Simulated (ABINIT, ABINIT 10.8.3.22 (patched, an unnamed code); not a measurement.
**LiCl (Fm-3m): G0W0 on several meshes in ABINIT**

How does the mesh move the gap of LiCl (Fm-3m)?

Main program and level: ABINIT 10.8.3.22 (patched build); LDA and many-body steps on it, plane waves.

The database entry behind the starting cell differs from later determinations by our own check (0.1 to 0.3 % short, probably kX units), so it need not match the best structure at ambient conditions.

### 1. Set-up

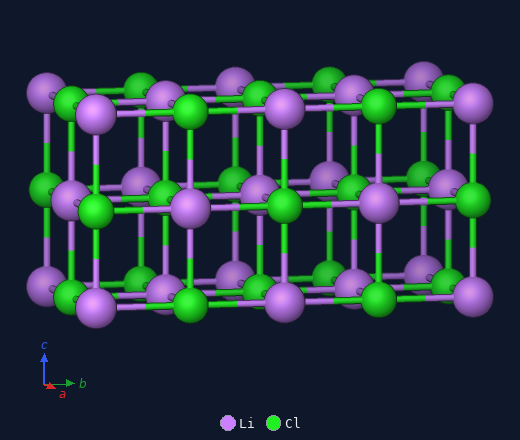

Start, viewed slightly off an axis; lithium purple, chlorine green. 1×2×1 cells are drawn. This picture shows the conventional cell, with its axes. Some periodic images of atoms are drawn too.

The cell and positions come from the Crystallography Open Database and are kept as given unless a step says otherwise.

### 2. Empty states on the mesh, 4×4×4 mesh, 176 bands

This step: ABINIT 10.8.3.22 (patched build); DFT, LDA, plane waves, norm-conserving pseudopotentials.

The sums over transitions need many empty states on a uniform mesh; this step solves for them.

run.abi reads:

```
acell 3*1.0 Angstrom
rprim 
  0.000000000000 2.564770000000 2.564770000000
  2.564770000000 0.000000000000 2.564770000000
  2.564770000000 2.564770000000 -0.000000000000
ntypat 2
znucl 3 17
natom 2
typat 1 2
xred 
  0.000000000000 0.000000000000 0.000000000000
  0.500000000000 0.500000000000 0.500000000000
pp_dirpath "pseudos"
pseudos "Li.upf, Cl.upf"
ecut 33
ngkpt 4 4 4
nshiftk 1
shiftk 0 0 0
kptopt 1
chksymbreak 0
iscf -2
irdden 1
istwfk *1
nband 176
nbdbuf 16
tolwfr 1e-09
nstep 60
prtvol 0
indata_prefix "in"
outdata_prefix "out"
tmpdata_prefix "tmp"
```

Started as:

```
$ abinit run.abi > log
```

Numbers of over 12 decimals in the logs are rounded to 6 here.

Log:

```text
.Version 10.8.3.22 of ABINIT. v10.8.2 released Aug 2026.

 Symmetries : space group Fm -3 m (#225); Bravais cF (face-center cubic)
[... echo of the input left out ...]
== DATASET  1 ==================================================================
-   mpi_nproc: 1, omp_nthreads: -1 (-1 if OMP is not activated)

--- !DatasetInfo
iteration_state: {dtset: 1, }
dimensions: {natom: 2, nkpt: 8, mband: 176, nsppol: 1, nspinor: 1, nspden: 1, mpw: 2085, }
cutoff_energies: {ecut:  33.0, pawecutdg:  -1.0, }
[...]
5.45267    5.45267    5.49479    5.59344    5.59344    5.59444    5.59444    5.59444
   5.59653    5.84477    5.84477    5.84477    5.94553    5.94554    6.21449    6.22124
 prteigrs : prtvol=0 or 1, do not print more k-points.

== END DATASET(S) ==============================================================
================================================================================

 -outvars: echo values of variables after computation  --------
            nband         176
             nkpt           8
          spgroup         225
 [... the other variables as echoed above ...]

 Calculation completed.
```

Run time: 55 s. Hardware: 1 MPI rank of Arm Neoverse V2, shared host; peak memory 0.1 GiB.

Numbers from this step:

- gap: 5.989 eV
- k of the valence top: 0, 0, 0
- k of the conduction bottom: 0, 0, 0
- least direct gap: 5.989 eV
- k points computed: 8
- lowest point of the top converged band, above the valence top: 148.2925 eV

On this mesh the gap is 5.989 eV.

The density comes from a self-consistent run that is not shown.

### 3. Screening, 4×4×4 mesh, 68 bands, screening to 141.5 eV

The RPA dielectric matrix is built and inverted for each q.

This step: RPA screening on LDA, plane waves, norm-conserving pseudopotentials.

Changes to run.abi since step 2:

```diff
@@ -20,10 +20,11 @@
 chksymbreak 0
-iscf -2
-irdden 1
 istwfk *1
-nband 176
-nbdbuf 16
-tolwfr 1e-09
-nstep 60
-prtvol 0
+occopt 1
+irdwfk 1
+optdriver 3
+nband 68
+ecuteps 5.2
+inclvkb 2
+awtr 1
+symchi 1
 indata_prefix "in"
```

Started as:

```
$ abinit run.abi > log
```

Log:

```text
.Version 10.8.3.22 of ABINIT. v10.8.2 released Aug 2026.

 Symmetries : space group Fm -3 m (#225); Bravais cF (face-center cubic)
[... echo of the input left out ...]
== DATASET  1 ==================================================================
-   mpi_nproc: 1, omp_nthreads: -1 (-1 if OMP is not activated)

--- !DatasetInfo
iteration_state: {dtset: 1, }
dimensions: {natom: 2, nkpt: 8, mband: 68, nsppol: 1, nspinor: 1, nspden: 1, mpw: 2085, }
cutoff_energies: {ecut:  33.0, pawecutdg:  -1.0, }
electrons: {nelect:   1.00000000E+01, charge:   0.00000000E+00, occopt:   1.00000000E+00, tsmear:   1.00000000E-02, }

 SCREENING: Calculation of the susceptibility and dielectric matrices

 Based on a program developped by R.W. Godby, V. Olevano, G. Onida, and L. Reining.
 Incorporated in ABINIT by V. Olevano, G.-M. Rignanese, and M. Torrent.
.Using double precision arithmetic ; gwpc =  8

[... cell and pseudopotentials left out ...]
--------------------------------------------------------------------------------

 ==== K-mesh for the wavefunctions ====
 Number of points in the irreducible wedge :     8
[... list of points left out ...]
 Together with 48 symmetry operations and time-reversal symmetry
 yields    64 points in the full Brillouin Zone.

 ==== Q-mesh for the screening function ====
 Number of points in the irreducible wedge :     8
[... list of points left out ...]
 Together with 48 symmetry operations and time-reversal symmetry
 yields    64 points in the full Brillouin Zone.

 setmesh: FFT mesh size selected  =    25x   25x   25
          total number of points  =        15625

 vcoul_init : cutoff-mode = AUXILIARY_FUNCTION
 q-points for optical limit:   1
     1)      0.000010    0.000020    0.000030

- screening: taking advantage of time-reversal symmetry
- Maximum band index for partially occupied states nbvw = 5
- Remaining bands to be divided among processors   nbcw = 63
- Number of bands treated by each node ~63

 Number of electrons calculated from density =   10.0000; Expected =   10.0000
 average of density, n =  0.043917
 r_s =    1.7583
 omega_plasma =   20.2148 [eV]

 calculating chi0 at frequencies [eV] :
  1    0.000000E+00    0.000000E+00
  2    0.000000E+00    2.021481E+01

--------------------------------------------------------------------------------
  q-point number  1        q = ( 0.000000, 0.000000, 0.000000) [r.l.u.]
--------------------------------------------------------------------------------
[... chi0 elements left out ...]
 For q-point:  0.000010 0.000020 0.000030
  dielectric constant =   2.9963
  dielectric constant without local fields =   3.5112

  Average fulfillment of the sum rule on Im[epsilon] for q-point    1 :     72.29  [%]
[... wings left out ...]
  q-point number  2        q = ( 0.250000, 0.000000, 0.000000) [r.l.u.]
--------------------------------------------------------------------------------
[... chi0 elements left out ...]
  Average fulfillment of the sum rule on Im[epsilon] for q-point    2 :     81.12  [%]

 [... 6 further q-points ...]
```

It took 12 s on 1 MPI rank; peak memory 0.21 GiB.

Numbers from this step:

```
ε∞ with local fields, on this mesh, along the program's q direction : 2.996
the same without local fields                                       : 3.511
plasma frequency                                                    : 20.21 eV
plane waves in the screening matrix                                 : 137
```

Local fields lower ε∞ by 15 %. On a Γ-centred mesh this coarse the value itself is usually too large, while a short band sum pulls it down.

### 4. 4×4×4

The self-energy is evaluated for the states that the input lists, and the levels follow from it, in one-shot runs by the linearised quasiparticle equation.

This step: G0W0 on LDA, plane waves, norm-conserving pseudopotentials.

Changes to run.abi since step 3:

```diff
@@ -23,8 +23,15 @@
 irdwfk 1
-optdriver 3
+optdriver 4
 nband 68
+gwcalctyp 0
+ecutsigx 33
+symsigma 1
+nkptgw 1
+kptgw 
+  0.0000000000 0.0000000000 0.0000000000
+bdgw 
+  3 9
 ecuteps 5.2
-inclvkb 2
-awtr 1
-symchi 1
+irdscr 1
+ppmodel 1
 indata_prefix "in"
```

Started as:

```
$ abinit run.abi > log
```

Log:

```text
.Version 10.8.3.22 of ABINIT. v10.8.2 released Aug 2026.

 Symmetries : space group Fm -3 m (#225); Bravais cF (face-center cubic)
[... echo of the input left out ...]
== DATASET  1 ==================================================================
-   mpi_nproc: 1, omp_nthreads: -1 (-1 if OMP is not activated)

--- !DatasetInfo
iteration_state: {dtset: 1, }
dimensions: {natom: 2, nkpt: 8, mband: 68, nsppol: 1, nspinor: 1, nspden: 1, mpw: 2085, }
cutoff_energies: {ecut:  33.0, pawecutdg:  -1.0, }
electrons: {nelect:   1.00000000E+01, charge:   0.00000000E+00, occopt:   1.00000000E+00, tsmear:   1.00000000E-02, }

 SIGMA: Calculation of the GW corrections

 Based on a program developped by R.W. Godby, V. Olevano, G. Onida, and L. Reining.
 Incorporated in ABINIT by V. Olevano, G.-M. Rignanese, and M. Torrent.
.Using double precision arithmetic ; gwpc =  8

[... cell and pseudopotentials left out ...]
--------------------------------------------------------------------------------

 ==== K-mesh for the wavefunctions ====
 Number of points in the irreducible wedge :     8
[... list of points left out ...]
 Together with 48 symmetry operations and time-reversal symmetry
 yields    64 points in the full Brillouin Zone.

 ==== Q-mesh for screening function ====
 Number of points in the irreducible wedge :     8
[... list of points left out ...]
 Together with 48 symmetry operations and time-reversal symmetry
 yields    64 points in the full Brillouin Zone.

 vcoul_init : cutoff-mode = AUXILIARY_FUNCTION
 q-points for optical limit:   1
     1)      0.000010    0.000020    0.000030
 setmesh: FFT mesh size selected  =    36x   36x   36
          total number of points  =        46656

 Number of electrons calculated from density =   10.0000; Expected =   10.0000
 average of density, n =  0.043917
 r_s =    1.7583
 omega_plasma =   20.2148 [eV]

 === KS Band Gaps ===
  >>>> For spin  1
   Minimum direct gap =   5.9890 [eV], located at k-point      :   0.0000  0.0000  0.0000
   Fundamental gap    =   5.9890 [eV], Top of valence bands at :   0.0000  0.0000  0.0000
                                       Bottom of conduction at :   0.0000  0.0000  0.0000
 SIGMA fundamental parameters:
 PLASMON POLE MODEL  1
 number of plane-waves for SigmaX                 2085
 number of plane-waves for SigmaC and W            137
 number of plane-waves for wavefunctions          2085
 number of bands                                    68
 number of independent spin polarizations            1
 number of spinorial components                      1
 number of k-points in IBZ                           8
 number of q-points in IBZ                           8
 number of symmetry operations                      48
 number of k-points in BZ                           64
 number of q-points in BZ                           64
 number of frequencies for dSigma/dE                 9
 frequency step for dSigma/dE [eV]                0.25
 number of omega for Sigma on real axis              0
 max omega for Sigma on real axis  [eV]           0.00
 zcut for avoiding poles [eV]                     0.10

 EPSILON^-1 parameters (SCR file):
 dimension of the eps^-1 matrix on file            137
 dimension of the eps^-1 matrix used               137
 number of plane-waves for wavefunctions          2085
 number of bands                                    68
 number of q-points in IBZ                           8
 number of frequencies                               2
 number of real frequencies                          1
 number of imag frequencies                          1

 matrix elements of self-energy operator (all in [eV])

 Perturbative Calculation

--- !SelfEnergy_ee
iteration_state: {dtset: 1, }
kpoint     : [   0.000,    0.000,    0.000, ]
spin       : 1
KS_gap     :    5.989
QP_gap     :    8.883
Delta_QP_KS:    2.894
data: !SigmaeeData |
     Band     E0 <VxcDFT>   SigX SigC(E0)      Z dSigC/dE  Sig(E)    E-E0       E
        3   0.082 -14.528 -18.906   2.214   0.801  -0.249 -16.261  -1.733  -1.650
        4   0.082 -14.528 -18.906   2.214   0.801  -0.249 -16.261  -1.733  -1.650
        5   0.082 -14.528 -18.906   2.214   0.801  -0.249 -16.261  -1.733  -1.650
        6   6.071  -9.728  -4.830  -3.519   0.843  -0.187  -8.566   1.162   7.233
        7  11.664  -9.876  -4.327  -3.728   0.832  -0.201  -8.360   1.516  13.180
        8  11.664  -9.876  -4.327  -3.728   0.832  -0.201  -8.360   1.516  13.180
        9  11.664  -9.876  -4.327  -3.728   0.832  -0.201  -8.360   1.516  13.180

== END DATASET(S) ==============================================================
================================================================================

 -outvars: echo values of variables after computation  --------
           etotal      0.0000000000E+00
            nband          68
             nkpt           8
          spgroup         225
 [... the other variables as echoed above ...]

 Calculation completed.
```

The job ended after 4.5 s (1 MPI rank; peak memory 0.22 GiB).

This step gave:

```yaml
g0w0_gap_on_the_points_computed: 8.883 eV
starting_gap_on_the_mesh: 5.989 eV
k_of_the_valence_top: 0, 0, 0
k_of_the_conduction_bottom: 0, 0, 0
z_at_the_valence_top: 0.801
z_at_the_conduction_bottom: 0.843
least_direct_g0w0_gap_on_the_computed_points: 8.883 eV
```

The gap on the mesh goes from 5.99 eV to 8.88 eV, a correction of +2.89 eV.

### 5. Empty states on the mesh, 6×6×6 mesh, 74 bands

This step: DFT, LDA, plane waves, norm-conserving pseudopotentials.

Changes to run.abi since step 4:

```diff
@@ -15,3 +15,3 @@
 ecut 33
-ngkpt 4 4 4
+ngkpt 6 6 6
 nshiftk 1
@@ -20,18 +20,10 @@
 chksymbreak 0
+iscf -2
+irdden 1
 istwfk *1
-occopt 1
-irdwfk 1
-optdriver 4
-nband 68
-gwcalctyp 0
-ecutsigx 33
-symsigma 1
-nkptgw 1
-kptgw 
-  0.0000000000 0.0000000000 0.0000000000
-bdgw 
-  3 9
-ecuteps 5.2
-irdscr 1
-ppmodel 1
+nband 74
+nbdbuf 6
+tolwfr 1e-09
+nstep 60
+prtvol 0
 indata_prefix "in"
```

Started as:

```
$ abinit run.abi > log
```

Log:

```text
.Version 10.8.3.22 of ABINIT. v10.8.2 released Aug 2026.

 Symmetries : space group Fm -3 m (#225); Bravais cF (face-center cubic)
[... echo of the input left out ...]
== DATASET  1 ==================================================================
-   mpi_nproc: 1, omp_nthreads: -1 (-1 if OMP is not activated)

--- !DatasetInfo
iteration_state: {dtset: 1, }
dimensions: {natom: 2, nkpt: 16, mband: 74, nsppol: 1, nspinor: 1, nspden: 1, mpw: 2085, }
cutoff_energies: {ecut:  33.0, pawecutdg:  -1.0, }
[...]
2.28803    2.32496    2.35856    2.63672    2.63672    2.76243    2.90173    2.90173
   2.90173    2.93903    2.93903    2.93903    3.36131    3.36143    3.38327    3.43443
   3.43464    3.44064
 prteigrs : prtvol=0 or 1, do not print more k-points.

== END DATASET(S) ==============================================================
================================================================================

 -outvars: echo values of variables after computation  --------
            nband          74
             nkpt          16
          spgroup         225
 [... the other variables as echoed above ...]

 Calculation completed.
```

It took 33 s on 1 MPI rank; peak memory 0.09 GiB.

This step gave:

- gap: 5.989 eV
- k of the valence top: 0, 0, 0
- k of the conduction bottom: 0, 0, 0
- least direct gap: 5.989 eV
- k points computed: 16
- lowest point of the top converged band, above the valence top: 78.9661 eV

On this mesh the gap is 5.989 eV.

(Continued in part 2 of 2.)

[Paths, hosts, dates, memory and timing lines, banners, echoed tables and standing remarks are left out of the program output.]

[Logs are printed without paths, hosts, clocks, repeated set-up lines and the standing remarks that a program may print on its own settings, such as how far it seeks lower states.]

[Runs of the session that timed out or met a known fault of the program may be left out.]

[Hosts, paths, dates, database ids (printed as entryN), source tags and the programs' standing remarks are cut or masked in the printed files.]

[G0W0 gaps are taken among the corrected bands and points alone; a level outside them can change the order at an edge.]

[Where the unnamed code stands beside ABINIT at settings called matched, ABINIT's density can come from a denser mesh and the files from another edition; pairs whose starting gaps differed by over 0.03 eV were left out, so agreement reads better than it is.]
